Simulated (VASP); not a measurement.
# Neighbours in YRh₂, shell by shell

YRh₂ in the cubic space group Fd3̄m, with a = 7.387 Å. Cell and atoms were relaxed with LDA in VASP.

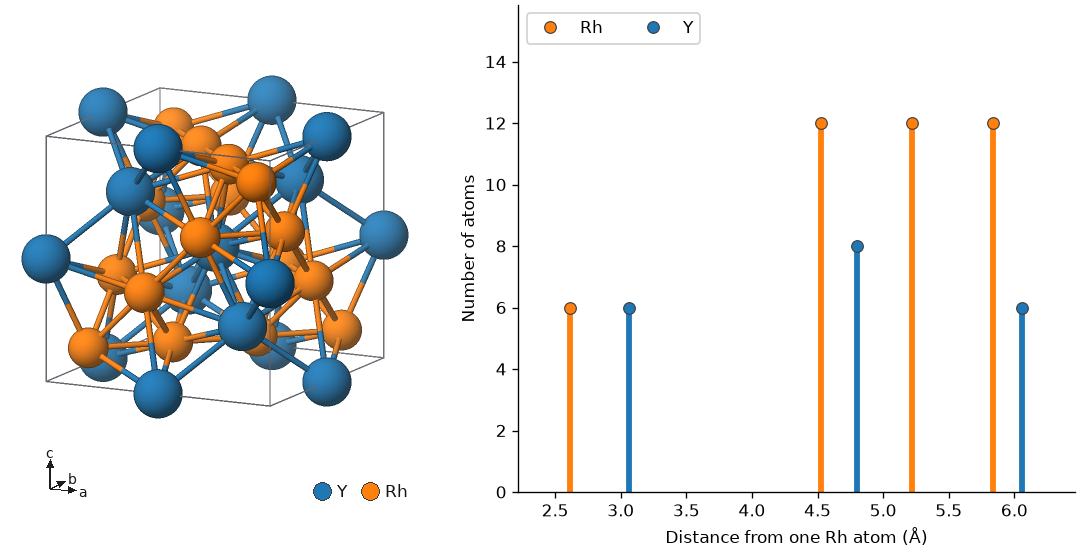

Counting outward from one Rh, the atoms come in shells: 6 Rh at 2.61 Å, 6 Y at 3.06 Å, 12 Rh at 4.52 Å and 8 Y at 4.80 Å. These are the distances at which a pair distribution function of the crystal peaks. The nearest atoms are Rh themselves.

| distance (Å) | element | atoms |
| --- | --- | --- |
| 2.612 | Rh | 6 |
| 3.062 | Y | 6 |
| 4.523 | Rh | 12 |
| 4.798 | Y | 8 |
| 5.223 | Rh | 12 |
| 5.840 | Rh | 12 |
| 6.055 | Y | 6 |

The relaxed cell's volume is 4.4 % smaller than the measured one.

Cost of the run (VASP, cell relaxation, LDA, YRh2, 6 atoms, k-mesh 5×5×5, cutoff 520 eV): 2 min of wall time on 2 MPI ranks of Intel Xeon Platinum 8259CL at 2.50GHz (Skylake/Cascade Lake), shared host.
